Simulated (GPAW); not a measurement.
Consider LiCuO2 (C2/m).

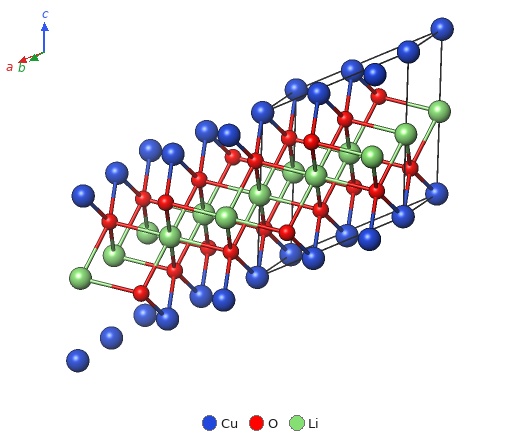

The structure (copper blue, oxygen red, lithium green). Bonds to atoms that aren't drawn are left out. 2×2×1 conventional cells are drawn. Some periodic images of atoms are drawn too.

```
Cu O Li
1.0
     2.85291   -1.34857    0.00000
     2.85291    1.34857    0.00000
    -2.70862    0.00000    4.80050
Cu O Li
1 2 1
Direct
  0.00000 0.00000 0.00000
  0.57528 0.57528 0.25214
  0.42472 0.42472 0.74786
  0.00000 0.00000 0.50000
```

Absorber: atom 4, with 4 O at 2.11 Å and 2 O at 2.12 Å (distorted octahedral, site symmetry 2/m). Method: GPAW, LDA + U (Cu 7 eV), full core hole (charged cell), 16-atom cell with 5.4 Å between holes, 3×3×3 k points, dipole transitions, Gaussian full width 0.9 eV up to 4 eV, rising linearly to 3.5 eV at 25 eV.

Question: What does the Li K edge look like?

Main maxima up to 24 eV above the zero (height): 0.4 eV (0.20), 8.8 eV (3.55) and 14.1 eV (0.97). A K edge sees empty p states on the absorber. The total-energy difference plus the lowest empty eigenvalue puts the zero at 51.76 eV. The tabulated edge of the element is 54.7 eV. The functional and the charged cell's background leave an error in such absolute values: in the free atom LDA prices this hole 1.0 eV below PBE (computed apart), and PBE is itself good to a few eV.

The Li K spectrum (energy from the lowest empty level; intensity scaled to a mean of 1 over the first 20 eV; polarised curves are means over the symmetry-equivalent atoms):

```
E (eV)  isotropic  ε ∥ x  ε ∥ y  ε ∥ z
  -2.0       0.00   0.00   0.00   0.00
  -0.5       0.02   0.02   0.03   0.01
   1.0       0.11   0.08   0.17   0.08
   2.5       0.00   0.00   0.00   0.00
   4.0       0.01   0.00   0.00   0.03
   5.5       0.76   0.31   1.01   0.96
   7.0       2.14   0.96   3.39   2.07
   8.5       3.40   4.01   2.98   3.21
  10.0       2.37   3.50   0.88   2.75
  11.5       1.23   2.02   0.41   1.25
  13.0       0.81   0.84   1.01   0.57
  14.5       0.95   0.53   1.75   0.57
  16.0       0.62   0.23   1.23   0.40
  17.5       0.38   0.22   0.49   0.42
  19.0       0.36   0.29   0.26   0.54
  20.5       0.39   0.32   0.28   0.55
  22.0       0.39   0.37   0.30   0.50
  23.5       0.42   0.48   0.31   0.46
  25.0       0.40   0.49   0.29   0.41
  26.5       0.38   0.40   0.33   0.40
  28.0       0.39   0.34   0.41   0.43
  29.5       0.43   0.33   0.50   0.45
  31.0       0.44   0.37   0.55   0.42
```

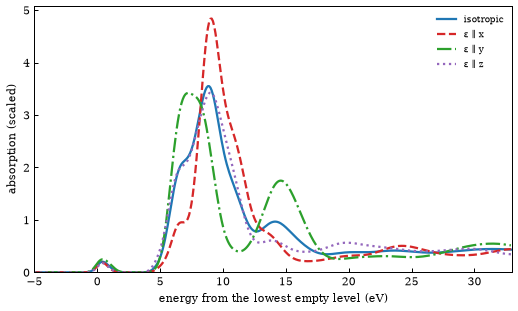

The Li K edge.

The hole lies in one spin channel, while the script sums the empty states of both and takes the lower zero; where the two channels are split, this blurs and shifts the curve. The starting moments shrank to 0.00 μB or less, so this is hardly a magnetic state. The holes are only 5.4 Å apart, so the shape is probably not converged with cell size; no larger cell was run here. The mesh is coarse (0.45 Å⁻¹ between points), so small maxima may be mesh ripples. Lifetime broadening is put in by hand, and intensities beyond about 20 eV depend on it and on the partial waves; weight that the partial waves miss at high energy is lost. The structure is a computed Materials Project entry and may be a hypothetical form.

What the underlying runs cost (GPAW, LDA+U, spin-polarised, LiCuO2, cutoff 500 eV), all on 2 MPI ranks of Arm Neoverse V1, shared host:

| run | atoms | k-mesh | spectrum's k-mesh | empty bands | core hole | wall time |
| --- | --- | --- | --- | --- | --- | --- |
| SCF | 4 | 10×10×5 | – | – | – | 84 s |
| core-level spectrum | 16 | 3×3×3 | 3×3×3 | 91 | FCH | 5.1 min |

[Banner, clock and machine lines of the logs are left out without a mark of their own.]

[Logs are printed without paths, hosts, clocks, repeated set-up lines and the standing remarks that a program may print on its own settings, such as how far it seeks lower states.]

[Hosts, paths, dates, database ids (printed as entryN), source tags and the programs' standing remarks are cut or masked in the printed files.]

[Lists of maxima count a maximum above −3 eV only where it reaches 4 % of the highest in the window and stands out from its surroundings by 2 % of it (1.5 % where it reaches 55 %); shoulders and weaker maxima are passed over, and of the rest the first, up to two pre-edge ones and the few strongest are named.]
